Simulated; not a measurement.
## B_O in MgO (Fm-3m): charge-transition levels and formation energies

Wanted: the transition levels of a substitutional impurity in MgO (Fm-3m), from a cell of 54 host atoms with 1 O taken out and 1 B put in.

Main program and level: unnamed code; place-levels on r2SCAN runs: charge-transition levels and formation energies with image-charge correction and potential alignment at the atomic sites; PAW set soft_1.

**What experiment says.**

For MgO, rocksalt (bulk crystal), “Electronic structure of alkaline earth and post-transition metal oxides” (2009, arxiv:0908.1581) quotes earlier work: band gap (literature experimental gap) 7.83 eV [Literature value based on experiment; other listed experimental values range from 7.7 to …].

**1. Starting point**

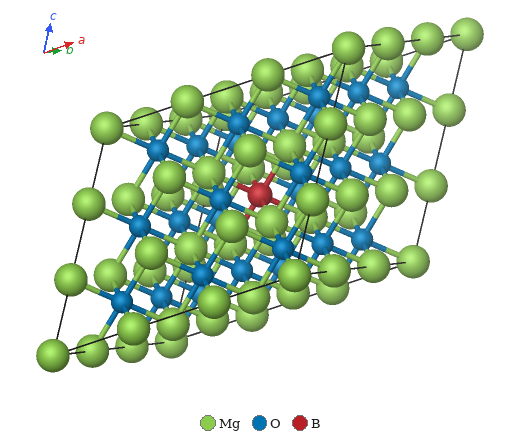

The starting structure, seen slightly off an axis (magnesium green, oxygen blue, boron red). Bonds to atoms that aren't drawn are left out. Some periodic images of atoms are drawn too.

The cell holds 54 atoms: 27 Mg, 26 O and 1 B. Cell: a = 8.925 Å, b = 8.925 Å, c = 8.925 Å, α = 60.0°, β = 60.0°, γ = 60.0°. It derives from MgO (space group Fm-3m). Nearest the centre at fractional (0.500, 0.500, 0.500): B28 at 0.00 Å, Mg51 at 2.10 Å, Mg47 at 2.10 Å, Mg35 at 2.10 Å, Mg45 at 2.10 Å, Mg29 at 2.10 Å, Mg33 at 2.10 Å, O30 at 2.98 Å.

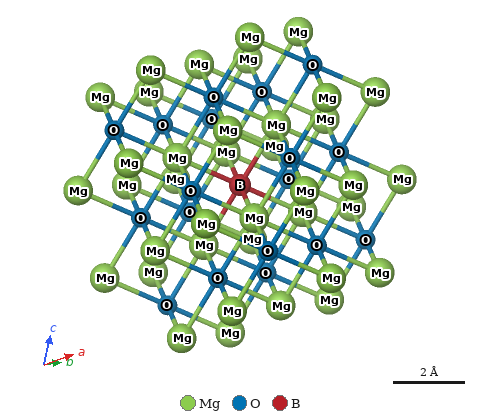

The atoms within 5 Å of the centre.

Known beforehand: the electronic dielectric constant, 3.24, and the static one, 10.37, from a response run on this crystal (DFPT, PBEsol) at that run's own cell.

The cell's shortest repeat is 8.9 Å.

**2. The runs of each charge state**

A transition level is the Fermi level at which two charge states cost the same, so each charge needs its own total energy, at its own relaxed structure.

Each atom starts 0.05 Å or so off its site in a random direction: a symmetric start keeps its symmetry, and would miss off-centre moves and Jahn–Teller distortions. Forces are taken at one point at (¼, ¼, ¼). The cell holds 2 electrons more than the neutral one, with a uniform background that keeps it neutral on the whole. The electron count is odd, so at least one spin is unpaired; this run locks the moment at 1 μB.

The sampling was tested on the host first: at the k-points planned (1x1x1 shifted 0.25 0.25 0.25) its energy lies 0.020 eV an atom from the dense-mesh value, under the bound of 0.02 eV set for this test; that bounds the host's error, not the defect's.

One of the inputs; charge, spin and start change from state to state.

qm2_M1.relax/input.yaml

```yaml
crystal:
  lattice:
    - [0.0, 6.31124291, 6.31124291]
    - [6.31124291, 0.0, 6.31124291]
    - [6.31124291, 6.31124291, 0.0]
  atoms:
    - { symbol: Mg, position: [0.0, 0.0, 0.0] }
    - { symbol: O, position: [0.16666667, 0.16666667, 0.16666667] }
[... 7 atom lines left out ...]
    - { symbol: O, position: [0.16666667, 0.5, 0.5] }
[... 1 atom line left out ...]
    - { symbol: O, position: [0.16666667, 0.5, 0.83333333] }
[... 3 atom lines left out ...]
    - { symbol: O, position: [0.16666667, 0.83333333, 0.5] }
[... 4 atom lines left out ...]
    - { symbol: Mg, position: [0.33333333, 0.0, 0.33333333] }
    - { symbol: O, position: [0.5, 0.16666667, 0.5] }
[... 1 atom line left out ...]
    - { symbol: O, position: [0.5, 0.16666667, 0.83333333] }
[... 1 atom line left out ...]
    - { symbol: O, position: [0.5, 0.5, 0.16666667] }
[... 1 atom line left out ...]
    - { symbol: B, position: [0.5, 0.5, 0.5] }
    - { symbol: Mg, position: [0.33333333, 0.33333333, 0.66666667] }
    - { symbol: O, position: [0.5, 0.5, 0.83333333] }
[... 1 atom line left out ...]
    - { symbol: O, position: [0.5, 0.83333333, 0.16666667] }
    - { symbol: Mg, position: [0.33333333, 0.66666667, 0.33333333] }
    - { symbol: O, position: [0.5, 0.83333333, 0.5] }
    - { symbol: Mg, position: [0.33333333, 0.66666667, 0.66666667] }
[... 4 atom lines left out ...]
    - { symbol: O, position: [0.83333333, 0.16666667, 0.5] }
[... 3 atom lines left out ...]
    - { symbol: O, position: [0.83333333, 0.5, 0.16666667] }
    - { symbol: Mg, position: [0.66666667, 0.33333333, 0.33333333] }
    - { symbol: O, position: [0.83333333, 0.5, 0.5] }
    - { symbol: Mg, position: [0.66666667, 0.33333333, 0.66666667] }
[... 3 atom lines left out ...]
    - { symbol: Mg, position: [0.66666667, 0.66666667, 0.33333333] }
[... 2 atom lines left out ...]
    - { symbol: O, position: [0.83333333, 0.83333333, 0.83333333] }
  host:
    repeats: [3, 3, 3]
    atoms:
      - { symbol: Mg, position: [0.0, 0.0, 0.0] }
      - { symbol: O, position: [0.5, 0.5, 0.5] }
total_charge: -2
basis:
  ecutwfc: 500
  xc_grid: 2
hamiltonian:
  xc: r2scan
  pseudopotentials: { kind: paw, paw: { folder: soft_1 } }
kpoints:
  mp_grid: { grid: [1, 1, 1], shift: [0.25, 0.25, 0.25] }
magnetization:
  spin_polarized: true
  initial_magnetization: 1
  spin_locking: { lock_magnetization: hard }
scf:
  occupations: { method: fixed }
  max_iter: 60
output:
  forces: true
  charged_corrections:
    epsilon: 3.24
    static_epsilon: 10.37
    defect_position: [0.5, 0.5, 0.5]
relax:
  f_tol: 0.02
  max_steps: 80
  random_displacement: { amplitude: 0.05, seed: 9861 }
checkpoint:
  write: "../qm2_M1.relax.run"
  compress: false
  write_wavefunctions: true
  write_every: 100000
```

Started as:

```sh
> dft run input.yaml --threads 4 --pin off --max-ram 15073MiB --backend cpu --events-out ev --progress --plain --runs-dir out
```

Defect states can disperse in a cell of this size, so the energy is taken again at a 2×2×2 shifted mesh, on the relaxed structure.

The run of this state that the levels use, under r2SCAN:

qm2_M1.point/input.yaml

```yaml
crystal:
  checkpoint: "../qm2_M1.relax.run"
  host: checkpoint
total_charge: -2
basis:
  ecutwfc: 500
  xc_grid: 2
hamiltonian:
  xc: r2scan
  pseudopotentials: { kind: paw, paw: { folder: soft_1 } }
kpoints:
  mp_grid: { grid: [2, 2, 2], shift: [0.5, 0.5, 0.5] }
magnetization:
  spin_polarized: true
  initial_magnetization: 1
  spin_locking: { lock_magnetization: hard }
scf:
  occupations: { method: fermi_dirac, width: 0.01 }
  max_iter: 60
output:
  forces: true
  eigenvalues: true
  charged_corrections:
    epsilon: 3.24
    static_epsilon: 10.37
    defect_position: [0.5, 0.5, 0.5]
  eigenstates: { localisation: true }
  populations: true
  efg: {}
  band_densities: [{ bands: [v1, v1] }, { bands: [c1, c1] }]
  write_density: true
  write_potential: true
  volumetric_format: npy
checkpoint:
  read: "../qm2_M1.relax.run"
  write: "../qm2_M1.point.run"
  compress: false
  write_wavefunctions: false
  write_every: 100000
```

Relaxations under r2SCAN at one point at (¼, ¼, ¼); times on 4 threads of Arm Neoverse V2, shared host:

```tsv
charge	moment (μB)	occupations	outcome	steps	largest displacement against the far atoms (Å)	time
−2	1	fixed	converged	7	0.12	3.4 min
−1	0	fixed	not converged	-	-	42 s
−1	0	fermi-dirac	converged	9	0.09	2.3 min
−1	2	fixed	converged	6	0.09	2.5 min
0	1	fixed	converged	5	0.11	8.1 min
0	3	fixed	converged	5	0.10	1.9 min
+1	0	fixed	not converged	-	-	43 s
+1	0	fermi-dirac	converged	8	0.18	92 s
+1	2	fixed	converged	6	0.17	3.2 min
```

Single points under r2SCAN at a 2×2×2 shifted mesh; times on 4 threads of Arm Neoverse V2, shared host:

```tsv
charge	moment (μB)	occupations	outcome	time
−2	1	fermi-dirac	converged	2.5 min
−1	0	fermi-dirac	converged	56 s
−1	2	fermi-dirac	converged	2.1 min
0	1	fermi-dirac	converged	4.1 min
0	3	fermi-dirac	converged	2 min
+1	0	fermi-dirac	converged	50 s
+1	2	fermi-dirac	converged	2.7 min
```

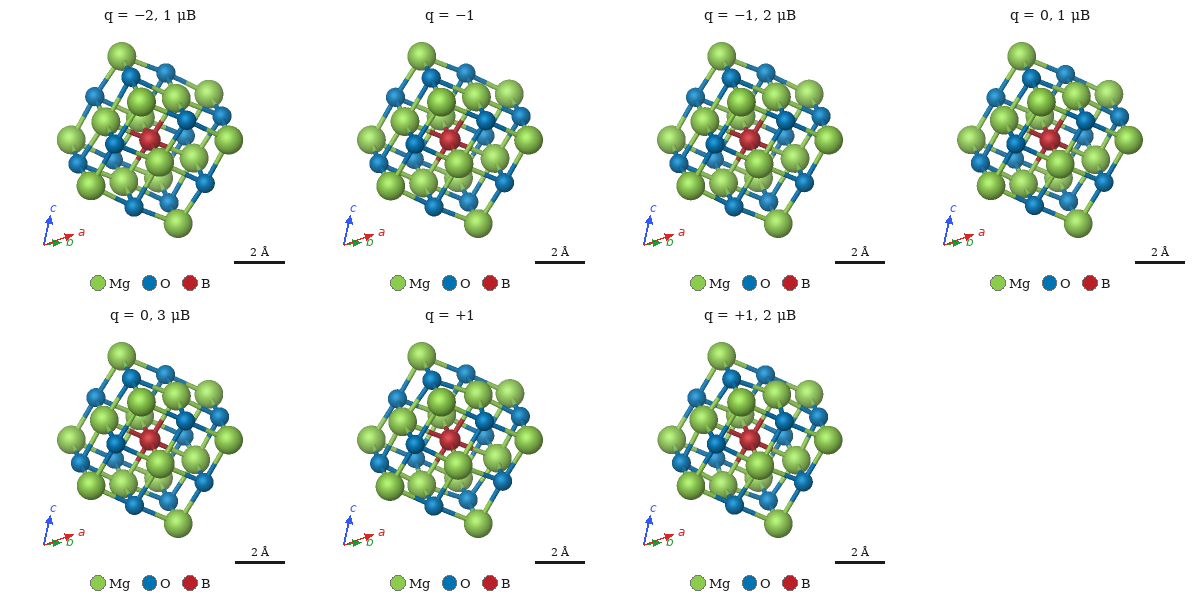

The structures near the centre after relaxation with r2SCAN, by charge.

Distances (Å) from B28 to the nearest atoms after relaxation with r2SCAN:

```tsv
charge	moment (μB)	1.	2.	3.	4.	5.	6.
−2	1	Mg 2.10	Mg 2.10	Mg 2.11	Mg 2.11	Mg 2.11	Mg 2.11
−1	0	Mg 2.15	Mg 2.15	Mg 2.15	Mg 2.15	Mg 2.15	Mg 2.16
−1	2	Mg 2.15	Mg 2.15	Mg 2.15	Mg 2.15	Mg 2.15	Mg 2.15
0	1	Mg 2.21	Mg 2.21	Mg 2.21	Mg 2.21	Mg 2.21	Mg 2.21
0	3	Mg 2.21	Mg 2.21	Mg 2.21	Mg 2.21	Mg 2.21	Mg 2.21
+1	0	Mg 2.26	Mg 2.26	Mg 2.26	Mg 2.26	Mg 2.26	Mg 2.26
+1	2	Mg 2.25	Mg 2.25	Mg 2.27	Mg 2.27	Mg 2.27	Mg 2.27
```

**3. Placing the levels, r2SCAN**

A charged cell interacts with its images and the background, and its potential has another zero than the host's. place-levels removes the first by a point-charge model, screened by the static dielectric constant since the ions have relaxed around the charge, and the second by comparing potentials at atoms far from the defect.

The host is a run of the defect-free crystal in the same cutoffs, grids and k-points, so that basis and sampling errors cancel in part in the differences. The host is run in a cell of 2 atoms on a matching mesh. Its band edges are searched through the zone by a band path, so the gap is smaller than, or equal to, that on the mesh. Chemical potentials are energies per atom of O (O2 molecule) and B (alpha-rhombohedral (B12)), run with the same functional and cutoff.

levels.point.yaml

```yaml
host:
  run: host.point.run
states: [qm2_M1.point.run, qm1.point.run, qm1_M2.point.run, q0_M1.point.run, q0_M3.point.run, qp1.point.run, qp1_M2.point.run]
geometry_from:
  qm2_M1.point.run: qm2_M1.relax.run
  qm1.point.run: qm1.relax_smeared.run
  qm1_M2.point.run: qm1_M2.relax.run
  q0_M1.point.run: q0_M1.relax.run
  q0_M3.point.run: q0_M3.relax.run
  qp1.point.run: qp1.relax_smeared.run
  qp1_M2.point.run: qp1_M2.relax.run
chemical_potentials:
  O:
    energy: -565.989614
    dataset: <sha256 of the dataset>
  B:
    energy: -156.554104
    dataset: <sha256 of the dataset>
epsilon: 3.24
static_epsilon: 10.37
vertical:
  - { from: qp1.point.run, to: qp1.point_neutral.run }
  - { from: qp1_M2.point.run, to: qp1_M2.point_neutral.run }
```

Started as:

```sh
> dft place-levels levels.point.yaml -- --threads 4 --pin off --max-ram 15073MiB
```

Numbers of over 12 decimals in the logs are rounded to 6 here.

Output:

```text
[... repeated set-up lines and file paths are left out, and long positions are rounded to six places ...]
(+1/0) 1.715 eV above the valence edge, 3.962 eV under the conduction edge
(0/-1) 4.305 eV above the valence edge, 1.373 eV under the conduction edge
(-1/-2) 5.353 eV above the valence edge, 0.325 eV under the conduction edge
formation energy of charge +1: +9.567 eV with the Fermi level at the valence edge
formation energy of charge 0: +11.282 eV with the Fermi level at the valence edge
formation energy of charge -1: +15.587 eV with the Fermi level at the valence edge
formation energy of charge -2: +20.940 eV with the Fermi level at the valence edge
vertical +1 to 0: no energy, since no alignment is typed
  the change from vertical[0].from (qp1.point.run) to vertical[0].to (qp1.point_neutral.run): by its spins about the atoms it stands at 0.501 0.500 0.501, with an rms radius of about 2.1 Å (1.2 1.3 1.2 Å across the planes of the cell's vectors); [...]
vertical +1 to 0: no energy, since no alignment is typed
  the change from vertical[1].from (qp1_M2.point.run) to vertical[1].to (qp1_M2.point_neutral.run): by its potential at epsilon 3.24 it stands at 0.500 0.500 0.500, with an rms radius of about 1.6 Å (1.1 1.0 0.4 Å across the planes of the cell's vectors); [...]
  edges by r2scan, gap 5.678 eV; the host is sampled to repeats of 17.85 Å
  the defect's cells are sampled to repeats of 17.85 Å, like sampling
  charge +1: -67043.3913 eV with its correction of +0.278 eV, at epsilon 10.37, aligned at sites: +0.0262 eV, mean over 21 atomic sites at or beyond 4.46 Å from the defect at [0.5000, 0.5000, 0.5000], with -0.000000 for the charge's moments and without [...]
  charge 0: +0.000 eV for its dipole among its images, +0.000 omitted
  charge -1: -67022.0024 eV with its correction of +0.239 eV, at epsilon 10.37, aligned at sites: +0.0129 eV, mean over 21 atomic sites at or beyond 4.46 Å from the defect at [0.5000, 0.5000, 0.5000], with -0.000000 for the charge's moments and without [...]
  charge -2: -67008.9654 eV with its correction of +1.002 eV, at epsilon 10.37, aligned at sites: +0.0033 eV, mean over 21 atomic sites at or beyond 4.46 Å from the defect at [0.5000, 0.5000, 0.5000], with -0.000000 for the charge's moments and without [...]
  charge +1: states[5] (qp1.point.run) stands 1.054 eV higher, with a moment of 0.00 μB against 2.00
  charge 0: states[3] (q0_M1.point.run) stands 0.346 eV higher, with a moment of 1.00 μB against 3.00
  charge -1: states[1] (qm1.point.run) stands 0.963 eV higher, with a moment of 0.00 μB against 2.00
  states[1] (qm1.point.run): levels filled in part (TS 0.010 eV): its energy is of no whole electron's
  of states[6] (qp1_M2.point.run): its alignment with the host at atomic sites is doubtful: the cell is too small to show whether the defect's potential has decayed: take a larger one; stability_check_not_made
  of states[4] (q0_M3.point.run): its alignment with the host at atomic sites is doubtful: the cell is too small to show whether the defect's potential has decayed: take a larger one; stability_check_not_made
  of states[2] (qm1_M2.point.run): how wide its charge is, is not read beside other atoms or cores, and a band state would take no correction. [...]
  of states[0] (qm2_M1.point.run): how wide its charge is, is not read beside other atoms or cores, and a band state would take no correction. [...]
  of states[5] (qp1.point.run): it parts from the run at its places by a charge that spreads by about 1.3 Å along one vector (1.3 Å or more is wide), by the spins about the atoms, where the cell does not tell a trapped carrier from a band state. [...]
  of states[3] (q0_M1.point.run): its alignment with the host at atomic sites is doubtful: the cell is too small to show whether the defect's potential has decayed: take a larger one; stability_check_not_made
  of states[1] (qm1.point.run): how wide its charge is, is not read beside other atoms or cores, and a band state would take no correction. [...]
  of vertical[0].from (qp1.point.run): it parts from the run at its places by a charge that spreads by about 1.3 Å along one vector (1.3 Å or more is wide), by the spins about the atoms, where the cell does not tell a trapped carrier from a band state. [...]
  of vertical[0].to (qp1.point_neutral.run): stability_check_not_made
  of vertical[1].from (qp1_M2.point.run): stability_check_not_made
  of vertical[1].to (qp1_M2.point_neutral.run): it set out from the moments of a save, which an earlier run chose (saved_moments_taken); stability_check_not_made
```

It took 0.47 s on 4 threads of Arm Neoverse V2, shared host.

Levels between the charges placed, in eV above the valence top:

```tsv
	gap (eV)	(+1/0)	(0/−1)	(−1/−2)
r2SCAN	5.68	1.72	4.30	5.35
```

Corrections by state:

```tsv
charge	moment (μB)	image terms and alignment (eV)	band filling (eV)	ε used	over the lowest of its charge, as the program ranks them, band filling apart (eV)
+1	2.0	0.278	-	10.37	0.000
0	3.0	0.000	-	-	0.000
−1	2.0	0.239	-	10.37	0.000
−2	1.0	1.002	-	10.37	0.000
+1	0.0	0.263	-	10.37	1.054
0	1.0	0.000	-	-	0.346
−1	0.0	0.235	-	10.37	0.963
```

The charged structures listed were also run neutral, and place-levels reads from each pair, by the potential or the spins, how wide the charge is by which they differ; that can be the carrier of either run.

```tsv
charge	rms radius (Å)	spread where it is widest against the cell (Å)	wide from (Å)	reading
+1	1.6	1.08	1.26	narrow
```

The neutral runs of these pairs need not share the spin of the lowest neutral state, and very wide values only mean spread over the cell.

From the program's caveats on the states, each cut to its opening words:

- charge +1 (2 μB), 0 (3 μB), −1 (2 μB), −2 (1 μB), +1, 0 (1 μB), −1: its alignment with the host at atomic sites is doubtful: the cell is too small to show whether the defect's potential has decayed: take a larger one
- charge +1 (2 μB), 0 (3 μB), −1 (2 μB), −2 (1 μB), 0 (1 μB): flagged: stability check not made
- charge −1 (2 μB), −2 (1 μB), −1: how wide its charge is, is not read beside other atoms or cores, and a band state would take no correction
- charge +1: it parts from the run at its places by a charge that spreads by about 1.3 Å along one vector (1.3 Å or more is wide), by the spins about the atoms, where the [...]

The host's formation energy from the elements is -2.963 eV per atom; it sets how far the chemical potentials can move.

Limit set by the element alone; other compounds of these elements are not counted. Chemical potentials from the elements' reference states: Mg 0.00 eV, O -5.93 eV, B 0.00 eV. Formation energies (Mg-rich), with the Fermi level at the valence top and at the conduction bottom (gap 5.68 eV):

```tsv
charge	at valence top (eV)	at conduction bottom (eV)	correction included (eV)
+1	3.64	9.32	0.28
0	5.36	5.36	0.00
−1	9.66	3.98	0.24
−2	15.01	3.66	1.00
```

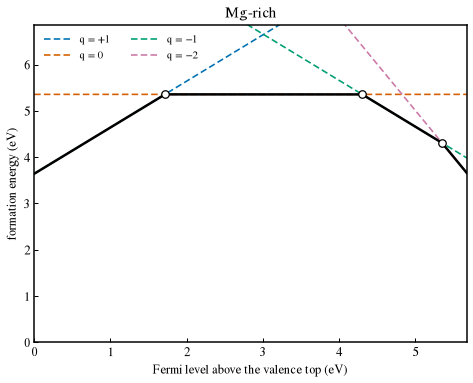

Formation energy against Fermi level; the thick line follows the lowest charge state and circles mark the transition levels.

Limit set by the element alone; other compounds of these elements are not counted. Chemical potentials from the elements' reference states: O 0.00 eV, Mg -5.93 eV, B 0.00 eV. Formation energy by charge state (O-rich; gap 5.68 eV):

```tsv
charge	at valence top (eV)	at conduction bottom (eV)	correction included (eV)
+1	9.57	15.24	0.28
0	11.28	11.28	0.00
−1	15.59	9.91	0.24
−2	20.94	9.58	1.00
```

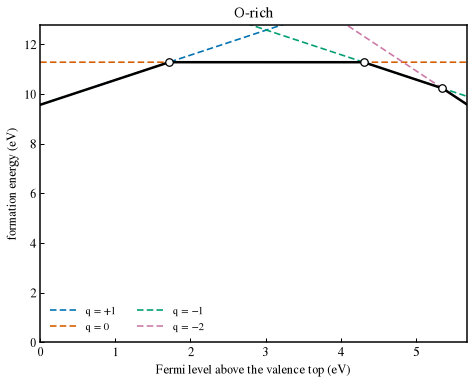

Formation energy against Fermi level; the thick line follows the lowest charge state and circles mark the transition levels.

The charge transition levels (eV, zero at the valence-band top of the host):

```tsv
	conduction bottom	valence top
B_O	5.68	0.00
```

```tsv
	level	energy (eV)
B_O	(+1/0)	1.72
B_O	(0/−1)	4.30
B_O	(−1/−2)	5.35
```

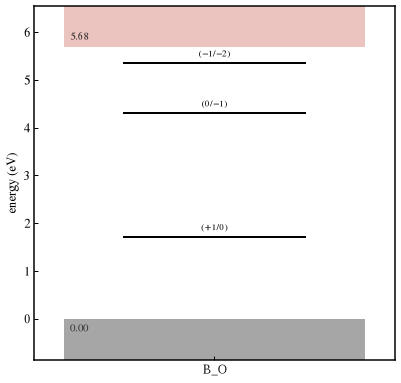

Charge transition levels. Shaded: valence and conduction bands.

**4. Outcome**

```
gap of the host                                                          : 5.68 eV (r2SCAN)
level (plus 1/0)                                                         : 1.72 eV above the valence top
level (0/minus 1)                                                        : 4.30 eV above the valence top
level (minus 1/minus 2)                                                  : 5.35 eV above the valence top
lowest of the charges placed, just above the valence top (0.02 eV)       : +1
lowest of the charges placed, just below the conduction bottom (0.02 eV) : −2
lowest formation energy at mid-gap of the charges run, Mg-rich           : 5.36 eV
lowest formation energy at mid-gap of the charges run, O-rich            : 11.28 eV
```

What this shows: Of the charges placed (−2, −1, 0 and +1), the lowest changes at 1.72 eV (+1/0), 4.30 eV (0/−1) and 5.35 eV (−1/−2) above the valence top, in a gap of 5.68 eV. (−1/−2) lies nearer to a band edge than the share of the finite-size correction in it (0.76 eV), and that correction holds for a localised charge alone. Charges above +1 and below −2 were not placed, so these runs say nothing of levels that involve them. States placed: +1 at 2 μB and 0 μB; 0 at 3 μB and 1 μB; −1 at 2 μB and 0 μB; −2 at 1 μB. Other spin states or structures, where not listed, weren't placed. B is taken at its element; compounds, which aren't counted here, bound the chemical potentials and would shift these formation energies. The program doubts the alignment of potentials for at least one state, a sign that the cell is small. Limits: the images are only 8.9 Å apart; r2SCAN makes the gap too small and tends to spread out bound carriers; where a gas molecule sets a chemical potential or the host's formation energy, its binding is uncorrected.

Computed beside measured:

```
                             quantity  measured           r2SCAN
band gap (least gap of the host) (eV)      7.83  5.68 (-2.15 eV)
```

Measured values from arxiv:0908.1581 (2009).

**Verdict.** The band gap is off by -2.15 eV: a clear miss. Local and semilocal functionals usually give gaps below the measured ones. Zero-point and thermal motion shift the measured gap.

[Logs are printed without paths, hosts, clocks, repeated set-up lines and the standing remarks that a program may print on its own settings, such as how far it seeks lower states.]

[Hosts, paths, dates, database ids (printed as entryN), source tags and the programs' standing remarks are cut or masked in the printed files.]

[Where a table of states has a column of steps, it counts the stored structures, which are thinned; the runs took as many ionic steps or more.]

[A defect's name tells the site on which it was built; relaxed atoms can leave that site.]

[For some hosts the program warned that the k-mesh of the response run may be too coarse for force constants and the static dielectric constant; such warnings are not shown here.]
